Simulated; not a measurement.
**Run report: CoSi, single-point calculation**

- system: CoSi (P2₁3, 8 atoms in the cell)
- method: DFT PBE, spin-orbit coupling, plane waves, PAW; levels and slopes on a dense k mesh at the converged density

The structure derives from an entry of the Crystallography Open Database. Figures and captions count atoms from 1; the log counts them from 0 in places.

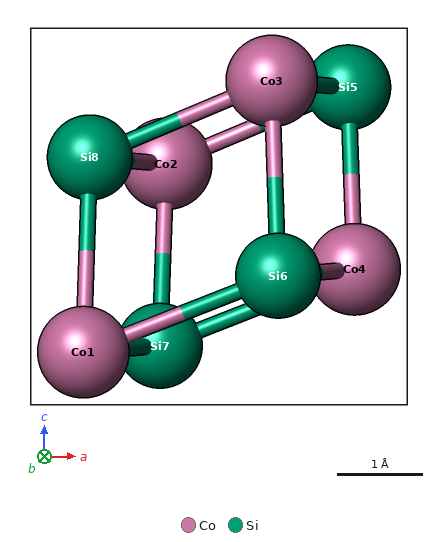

Fig. 1: The input geometry (ball-and-stick view of the cell of the calculation, along the b axis; atoms are numbered from 1 in the order of the input). Near neighbours in the crystal (not all of them lie inside the picture): Co has 7 Si at 2.28 to 2.47 Å; Si has 7 Co at 2.28 to 2.47 Å.

### Input file
```yaml
crystal:
  lattice:
    - [4.438, 0.0, 0.0]
    - [0.0, 4.438, 0.0]
    - [0.0, 0.0, 4.438]
  atoms:
    - { symbol: Co, position: [0.14, 0.14, 0.14] }
    - { symbol: Co, position: [0.36, 0.86, 0.64] }
    - { symbol: Co, position: [0.64, 0.36, 0.86] }
    - { symbol: Co, position: [0.86, 0.64, 0.36] }
    - { symbol: Si, position: [0.843, 0.843, 0.843] }
    - { symbol: Si, position: [0.657, 0.157, 0.343] }
    - { symbol: Si, position: [0.343, 0.657, 0.157] }
    - { symbol: Si, position: [0.157, 0.343, 0.657] }
basis:
  ecutwfc: 420
kpoints:
  mp_grid: { grid: [10, 10, 10] }
hamiltonian:
  xc: pbe
scf:
  occupations: { method: gaussian, width: 0.05 }
output:
  forces: true
  eigenvalues: true
  eigenstates:
    nscf_kmesh: { grid: [30, 30, 30] }
    top_band: c12
    de_dk: true
    localisation: true
  stress: true
checkpoint:
  write: ck
  compress: false
  write_wavefunctions: false
  write_every: 100000
magnetization:
  noncollinear: true
  spin_orbit: true
```

Launched with:
```bash
dft run input.yaml --threads 2 --pin off --max-ram 5120MiB --backend cpu --events-out ev --progress --plain --runs-dir out
```

### What the program printed
```
Engine: dft, x86_64-unknown-linux-gnu
Pseudopotentials: kind: paw_fr
Pseudopotential: Co, paw_fr, valence charge 17, recommended cutoff 420 eV (normal), Co.paw#standard-fr
Pseudopotential: Si, paw_fr, valence charge 4, recommended cutoff 420 eV (normal), Si.paw#standard-fr
Functional definition: PBE
  parameter kappa = 0.804
  parameter beta = 0.06672455060314922
  exchange = pbe_x(kappa = kappa, mu = beta*pi^2/3)
  correlation = pbe_c(beta = beta)
non-collinear run that drives no moment, with spin-orbit: no starting moment large enough to seed its density (crystal.atoms[].spin), no starting occupations that ask for one, no magnetisation constraint and no magnetic field, so the semilocal B_xc is pinned to zero
Crystal: 8 atoms, lattice volume = 87.410 Å³
Basis set: ecut = 420 eV, 1743 PW (Γ), exchange–correlation on 60×60×60 points (8 copies of the dense FFT grid, shifted against one another)
Bands: 102, of which v1, the nominal top of the filled ones, is band 84 counted from 1 (83 counted from 0)
Symmetry: 12 space group operations + 12 with time reversal
Magnetic group: BNS 198.10 (UNI 1512), of the structure as read, at distance tolerance 4.4e-5 Å
k-points: 76 of 1000 (time reversal used)
Projection manifold: j_resolved (fully-relativistic pseudo-atomic orbitals)
Non-local potential: Co, projectors of the file, l = 0: 3, l = 1: 4, l = 2: 6, l = 3: 2
Non-local potential: Si, projectors of the file, l = 0: 2, l = 1: 4, l = 2: 4
PAW form: soft (Blöchl's): semilocal exchange-correlation on the pseudo side does not see the compensation charge
PAW one-centre angular grid: Co, 590 points (default); XC on 64 Gauss nodes
PAW one-centre angular grid: Si, 110 points (default); XC on 64 Gauss nodes
Initial density: superposition of atomic densities (chi_scale 0.1, normalization cell, long waves kept (reshape's long-wave potential 0.00 eV rms))
Initial wavefunctions: pseudopotential atomic-orbital guess
Functional: x = pbe(κ = 0.804, μ = 0.2195149727645171), c = pbe(β = 0.06672455060314922)
SCF iter   1: F=—  HF=-23055.609557 eV  |F-HF|=—  |Δ(HF+E_count)|=         —  Δρ=9.58e-2  dr2=9.92e0  dr2_m=0.00e0 (ungated)  ethr=3.10e-3  |M|=0.00e0 ∫|m|=0.00e0 μB  |m|>n=0.0e0 m-floor=0.0e0 τ_xc=0.0e0  β_m=0.30  ⟨swp⟩=5.9  Hψ=34118  notcnv=0  defer=90
preconditioner: auto → Kerker (q_TF=auto, 2.710 Å⁻¹)  [metal: Δε(μ)=0.006 eV  Ē_g=6.917 eV  σ=0.050 eV  W_gap=0.07  n_scr=26 (ndim 8)  ℏωp=28.6 eV  f_vac=0.000  D(μ)=2.04/eV (n_scr^D=18)]
spin=Noncollinear: Kerker preconditioning applied to the charge; magnetization (m_x, m_y, m_z) channels mix plain (no charge-response kernel on spin).
SCF iter   2: F=—  HF=-23054.501466 eV  |F-HF|=—  |Δ(HF+E_count)|=    1.11e0  Δρ=5.03e-2  dr2=1.77e0  dr2_m=0.00e0 (ungated)  ethr=3.10e-3  |M|=0.00e0 ∫|m|=0.00e0 μB  |m|>n=0.0e0 m-floor=0.0e0 τ_xc=0.0e0  β_m=0.31  ⟨swp⟩=2.0  Hψ=12091  notcnv=0  defer=902
SCF iter   3: F=—  HF=-23054.156391 eV  |F-HF|=—  |Δ(HF+E_count)|=   3.45e-1  Δρ=3.12e-2  dr2=1.28e0  dr2_m=0.00e0 (ungated)  ethr=2.11e-3  |M|=0.00e0 ∫|m|=0.00e0 μB  |m|>n=0.0e0 m-floor=0.0e0 τ_xc=0.0e0  β_m=0.39  ⟨swp⟩=2.2  Hψ=9130  notcnv=0  defer=902
SCF iter   4: F=—  HF=-23053.713038 eV  |F-HF|=—  |Δ(HF+E_count)|=   4.43e-1  Δρ=1.40e-2  dr2=1.18e-1  dr2_m=0.00e0 (ungated)  ethr=1.52e-3  |M|=0.00e0 ∫|m|=0.00e0 μB  |m|>n=0.0e0 m-floor=0.0e0 τ_xc=0.0e0  β_m=0.76  ⟨swp⟩=2.0  Hψ=11268  notcnv=0  defer=902
SCF iter   5: F=—  HF=-23053.676931 eV  |F-HF|=—  |Δ(HF+E_count)|=   3.61e-2  Δρ=6.06e-3  dr2=1.69e-2  dr2_m=0.00e0 (ungated)  ethr=1.41e-4  |M|=0.00e0 ∫|m|=0.00e0 μB  |m|>n=0.0e0 m-floor=0.0e0 τ_xc=0.0e0  β_m=0.72  ⟨swp⟩=2.1  Hψ=13166  notcnv=0  defer=892
SCF iter   6: F=—  HF=-23053.673605 eV  |F-HF|=—  |Δ(HF+E_count)|=   3.33e-3  Δρ=1.58e-3  dr2=1.19e-3  dr2_m=0.00e0 (ungated)  ethr=2.02e-5  |M|=0.00e0 ∫|m|=0.00e0 μB  |m|>n=0.0e0 m-floor=0.0e0 τ_xc=0.0e0  β_m=0.86  ⟨swp⟩=2.8  Hψ=13464  notcnv=0  defer=892
SCF iter   7: F=—  HF=-23053.673655 eV  |F-HF|=—  |Δ(HF+E_count)|=   4.98e-5  Δρ=6.08e-4  dr2=2.01e-4  dr2_m=0.00e0 (ungated)  ethr=1.42e-6  |M|=0.00e0 ∫|m|=0.00e0 μB  |m|>n=0.0e0 m-floor=0.0e0 τ_xc=0.0e0  β_m=0.88  ⟨swp⟩=1.4  Hψ=9590  notcnv=0  defer=892
SCF iter   8: F=—  HF=-23053.673638 eV  |F-HF|=—  |Δ(HF+E_count)|=   1.67e-5  Δρ=5.22e-5  dr2=1.67e-6  dr2_m=0.00e0 (ungated)  ethr=2.40e-7  |M|=0.00e0 ∫|m|=0.00e0 μB  |m|>n=0.0e0 m-floor=0.0e0 τ_xc=0.0e0  β_m=0.94  ⟨swp⟩=2.0  Hψ=9754  notcnv=0  defer=892
SCF iter   9: F=—  HF=-23053.673631 eV  |F-HF|=—  |Δ(HF+E_count)|=   7.30e-6  Δρ=1.28e-5  dr2=1.51e-7  dr2_m=0.00e0 (ungated)  ethr=1.99e-9  |M|=0.00e0 ∫|m|=0.00e0 μB  |m|>n=0.0e0 m-floor=0.0e0 τ_xc=0.0e0  β_m=0.97  ⟨swp⟩=2.1  Hψ=11092  notcnv=0  defer=892
SCF iter  10: F=—  HF=-23053.673631 eV  |F-HF|=—  |Δ(HF+E_count)|=   1.84e-8  Δρ=4.34e-6  dr2=1.32e-8  dr2_m=0.00e0 (ungated)  ethr=1.80e-10  |M|=0.00e0 ∫|m|=0.00e0 μB  |m|>n=0.0e0 m-floor=0.0e0 τ_xc=0.0e0  β_m=0.96  ⟨swp⟩=2.4  Hψ=10251  notcnv=0  defer=892
SCF iter  11: F=—  HF=-23053.673631 eV  |F-HF|=—  |Δ(HF+E_count)|=   1.92e-9  Δρ=6.86e-7  dr2=2.25e-10  dr2_m=0.00e0 (ungated)  ethr=1.57e-11  |M|=0.00e0 ∫|m|=0.00e0 μB  |m|>n=0.0e0 m-floor=0.0e0 τ_xc=0.0e0  β_m=0.98  ⟨swp⟩=2.0  Hψ=9021  notcnv=0  defer=892
SCF iter  12: F=—  HF=-23053.673631 eV  |F-HF|=—  |Δ(HF+E_count)|=  1.82e-11  Δρ=1.67e-7  dr2=1.72e-11  dr2_m=0.00e0 (ungated)  ethr=1.00e-12  |M|=0.00e0 ∫|m|=0.00e0 μB  |m|>n=0.0e0 m-floor=0.0e0 τ_xc=0.0e0  β_m=0.95  ⟨swp⟩=2.2  Hψ=10198  notcnv=0  defer=892
SCF iter  13: F=-23053.673631 eV  HF=-23053.673631 eV  |F-HF|=0.00e0  |Δ(HF+E_count)|=  3.64e-12  Δρ=3.76e-8  dr2=8.47e-13  dr2_m=0.00e0 (ungated)  ethr=1.00e-12  |M|=0.00e0 ∫|m|=0.00e0 μB  |m|>n=0.0e0 m-floor=0.0e0 τ_xc=0.0e0  ⟨swp⟩=11.0  Hψ=37360  notcnv=0
SCF 1 converged in 13 iterations: F = -23053.673631 eV  dr2 = 8.47e-13
  greatest PAW one-centre occupation: 1.000 electrons in one spin orbital (limit 2), on the Co atom at site 3 (counted from 0), in its partial waves of l = 1
```

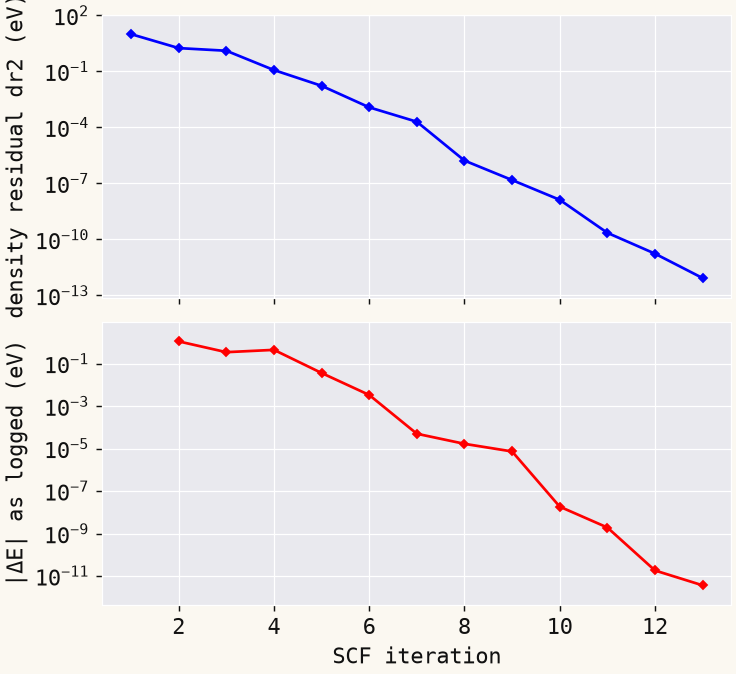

Fig. 2: Convergence of the self-consistent field: density residual dr2 and size of the energy change against the SCF iteration. The residual falls at every step.

```
NSCF: frozen V_eff on 1376 k-points
SCF converged after 13 iterations
Magnetization: |M| = 0.0000 μB,  M = (+0.0000, +0.0000, +0.0000) μB
Absolute magnetization: 0.0000 μB (∫|m|)
  site 0: m = (+0.0000, +0.0000, +0.0000) μB, |m| = 0.0000 μB  (R = 0.94 Å)
  site 1: m = (+0.0000, +0.0000, +0.0000) μB, |m| = 0.0000 μB  (R = 0.94 Å)
  site 2: m = (+0.0000, +0.0000, +0.0000) μB, |m| = 0.0000 μB  (R = 0.94 Å)
  site 3: m = (+0.0000, +0.0000, +0.0000) μB, |m| = 0.0000 μB  (R = 0.94 Å)
  site 4: m = (+0.0000, +0.0000, +0.0000) μB, |m| = 0.0000 μB  (R = 0.94 Å)
  site 5: m = (+0.0000, +0.0000, +0.0000) μB, |m| = 0.0000 μB  (R = 0.94 Å)
  site 6: m = (+0.0000, +0.0000, +0.0000) μB, |m| = 0.0000 μB  (R = 0.94 Å)
  site 7: m = (+0.0000, +0.0000, +0.0000) μB, |m| = 0.0000 μB  (R = 0.94 Å)
Free energy (F): -23053.673631 eV
Harris-Foulkes:  -23053.673631 eV  (|F-HF|=0.00e0)
Internal energy: -23053.671967 eV  (E = F + TS)
E sigma→0 (E₀):  -23053.672799 eV
Entropy (-TS):   -0.001663 eV (-0.208 meV/atom)
Fermi energy:    16.611047 eV
--- Per-component energies (eV) ---
  E_band       = -953.677257
  E_kinetic    = 2009.746937
  E_local      = -14252.251618  (includes V_loc(G=0)·N_el)
  E_nonlocal   = 1921.148219
  E_hartree    = 6185.494504
  E_xc         = -869.361346
  E_vxc        = -1025.151130  (∫ρ·V_xc dr)
  E_paw        = -8119.296246  (= ΣΔE_a)
  E_vpaw       = -1978.159184  (= ΣTr[D̂ρ^β])
  E_aug_tail   = 0.000384  (compensation charges beyond the density's cutoff)
  E_ewald      = -9929.152802
  E_smearing   = -0.001663  (= −TS)
  E_closure    = -0.000000  (closes the sum)
  Σ components = -23053.673631   (vs F -23053.673631, Δ=0.00e0)
--- Forces (eV/Å), atoms counted from 1 ---
  atom   1  Co     0.15290738     0.15290738     0.15290738
  atom   2  Co    -0.15290738    -0.15290738     0.15290738
  atom   3  Co     0.15290738    -0.15290738    -0.15290738
  atom   4  Co    -0.15290738     0.15290738    -0.15290738
  atom   5  Si    -0.02116951    -0.02116951    -0.02116951
  atom   6  Si     0.02116951     0.02116951    -0.02116951
  atom   7  Si    -0.02116951     0.02116951     0.02116951
  atom   8  Si     0.02116951    -0.02116951     0.02116951
  max |Σ_I F_I| component: 2.08e-16 eV/Å
--- Stress (GPa, compression-positive) ---
       -0.268761      -0.000000       0.000000
       -0.000000      -0.268761       0.000000
        0.000000       0.000000      -0.268761
  P = ⅓ Tr σ = -0.2688 GPa (-2.688 kbar)
--- Band table (eV; the first three rows and the last of 76) ---
  k-point 0: bands = ["-78.2182", "-78.2182", "-78.2066", "-78.2066", "-78.2066", "-78.2066", "-78.2066", "-78.2066", "-42.7838", "-42.7838", "-42.7838", "-42.7838", "-42.7818", "-42.7818", "-42.7485", "-42.7485", "-40.9788", "-40.9788", "-40.9667", "-40.9667", "-40.9667", "-40.9667", "-40.9520", "-40.9520", "-40.9208", "-40.9208", "-40.9208", "-40.9208", "-40.8840", "-40.8840", "-40.8840", "-40.8840", "2.9261", "2.9261", "8.4163", "8.4163", "8.4163", "8.4163", "8.4278", "8.4278", "11.1060", "11.1060", "11.1193", "11.1193", "11.1193", "11.1193", "12.8274", "12.8274", "12.8274", "12.8274", "12.8683", "12.8683", "13.3926", "13.3926", "13.5031", "13.5031", "13.5031", "13.5031", "13.8241", "13.8241", "13.8241", "13.8241", "13.8349", "13.8349", "14.2510", "14.2510", "14.2510", "14.2510", "14.2855", "14.2855", "15.6710", "15.6710", "15.7208", "15.7208", "15.7208", "15.7208", "15.8471", "15.8471", "15.8471", "15.8471", "16.5705", "16.5705", "16.6253", "16.6253", "16.6253", "16.6253", "19.0618", "19.0618", "19.0618", "19.0618", "19.1154", "19.1154", "19.5375", "19.5375", "19.5375", "19.5375", "20.1438", "20.1438", "20.1438", "20.1438", "20.1513", "20.1513"]
  k-point 1: bands = ["-78.2180", "-78.2180", "-78.2076", "-78.2076", "-78.2065", "-78.2065", "-78.2058", "-78.2058", "-42.7861", "-42.7850", "-42.7838", "-42.7828", "-42.7806", "-42.7793", "-42.7492", "-42.7492", "-40.9816", "-40.9752", "-40.9699", "-40.9693", "-40.9643", "-40.9631", "-40.9542", "-40.9507", "-40.9268", "-40.9222", "-40.9178", "-40.9144", "-40.8862", "-40.8850", "-40.8839", "-40.8833", "3.0006", "3.0006", "7.8016", "7.8057", "8.4667", "8.4678", "8.8846", "8.8956", "10.7317", "10.7424", "11.1606", "11.1619", "11.5988", "11.6035", "12.3444", "12.3601", "12.6529", "12.6727", "13.2802", "13.3253", "13.3401", "13.3509", "13.5036", "13.5157", "13.6047", "13.6120", "13.7971", "13.8067", "13.8420", "13.8436", "13.8479", "13.8492", "14.1404", "14.1717", "14.2520", "14.2561", "14.4259", "14.4427", "15.5857", "15.6213", "15.6250", "15.6282", "15.8147", "15.8171", "15.8221", "15.8417", "15.8541", "15.8785", "16.4310", "16.4697", "16.5773", "16.5825", "16.8105", "16.8401", "18.6723", "18.6902", "18.8037", "18.8567", "19.1388", "19.1664", "19.1872", "19.2288", "19.7252", "19.7391", "20.2737", "20.2786", "20.3146", "20.3564", "20.4058", "20.4107"]
  k-point 2: bands = ["-78.2173", "-78.2173", "-78.2089", "-78.2089", "-78.2063", "-78.2063", "-78.2053", "-78.2053", "-42.7876", "-42.7861", "-42.7845", "-42.7834", "-42.7767", "-42.7757", "-42.7511", "-42.7511", "-40.9836", "-40.9735", "-40.9712", "-40.9706", "-40.9623", "-40.9595", "-40.9571", "-40.9504", "-40.9316", "-40.9223", "-40.9132", "-40.9081", "-40.8892", "-40.8866", "-40.8847", "-40.8841", "3.2226", "3.2226", "7.0476", "7.0496", "8.6049", "8.6073", "9.2671", "9.2801", "10.5210", "10.5294", "11.2786", "11.2821", "11.8059", "11.8064", "12.1718", "12.1791", "12.3073", "12.3307", "13.1259", "13.1504", "13.5509", "13.5654", "13.5886", "13.6372", "13.7636", "13.7801", "13.7996", "13.8017", "13.8607", "13.8650", "13.8856", "13.8866", "14.1794", "14.2059", "14.2205", "14.2272", "14.5692", "14.5781", "15.3977", "15.4377", "15.5529", "15.5561", "15.7614", "15.7797", "15.8283", "15.8634", "15.9328", "15.9691", "16.3131", "16.3488", "16.4890", "16.5092", "17.1584", "17.1837", "18.3536", "18.3548", "18.4225", "18.4828", "18.6732", "18.7586", "18.9633", "18.9803", "19.9947", "20.0014", "20.4983", "20.5061", "20.5159", "20.5508", "21.0026", "21.0055"]
  k-point 75: bands = ["-78.2094", "-78.2094", "-78.2094", "-78.2094", "-78.2094", "-78.2094", "-78.2094", "-78.2094", "-42.7752", "-42.7752", "-42.7752", "-42.7752", "-42.7752", "-42.7752", "-42.7734", "-42.7734", "-40.9898", "-40.9898", "-40.9568", "-40.9568", "-40.9568", "-40.9568", "-40.9568", "-40.9568", "-40.9113", "-40.9113", "-40.9113", "-40.9113", "-40.9113", "-40.9113", "-40.8803", "-40.8803", "7.1523", "7.1523", "7.1523", "7.1523", "7.1523", "7.1523", "7.1634", "7.1634", "9.6413", "9.6413", "9.6550", "9.6550", "9.6550", "9.6550", "9.6550", "9.6550", "13.5707", "13.5707", "13.5847", "13.5847", "13.5847", "13.5847", "13.5847", "13.5847", "13.7400", "13.7400", "13.7492", "13.7492", "13.7492", "13.7492", "13.7492", "13.7492", "15.2555", "15.2555", "15.2570", "15.2570", "15.2570", "15.2570", "15.2570", "15.2570", "15.3841", "15.3841", "15.3841", "15.3841", "15.3841", "15.3841", "15.4582", "15.4582", "16.3848", "16.3848", "16.4164", "16.4164", "16.4164", "16.4164", "16.4164", "16.4164", "21.8785", "21.8785", "21.9406", "21.9406", "21.9406", "21.9406", "21.9406", "21.9406", "22.3000", "22.3000", "22.3000", "22.3000", "22.3000", "22.3000"]
--- Fermi surface from the table of eigenstates, both spin states counted (twice the sheets' area in a run without spin) ---
  How far the three rows differ hints at the mesh's error and does not bound it.
  reading                E - E_F (eV)   area (Å⁻²)  resistivity times mean free path along x, y, z (Ω·m²), under one mean free path over the surface
  by tetrahedra               -0.0135        3.089  9.8973e-15  9.8973e-15  9.8973e-15
  by the states' slopes       -0.0125        3.224  9.4818e-15  9.4818e-15  9.4818e-15
  on every second point       -0.0154        2.751  1.1112e-14  1.1112e-14  1.1112e-14
```

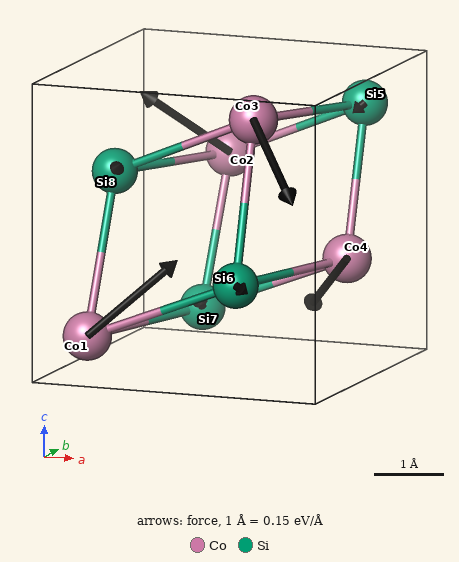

Fig. 3: Forces on the atoms as black arrows (ball-and-stick view of the cell of the calculation, seen slightly off an axis; atoms are numbered from 1 in the order of the input). The largest act on all 4 Co atoms (0.26 eV/Å). The geometry is not a stationary point of this energy.

### Summary

| quantity | value |
| --- | --- |
| outcome | converged |
| space group (tolerance 0.01 Å) | P2₁3 (198) |
| electrons treated | 84 |
| free energy | −23053.6736 eV |
| Fermi energy | 16.611 eV |
| net moment of the cell | 0.00 μB |
| integrated absolute moment | 0.00 μB |
| pressure | −0.27 GPa |
| largest force (length of the vector) | 0.265 eV/Å |
| hardware | 2 threads of Intel Xeon (Granite Rapids), 32 GiB of memory available, shared host |
| wall time | 16 min (CPU time 32 min) |
| peak memory | 4.4 GiB |
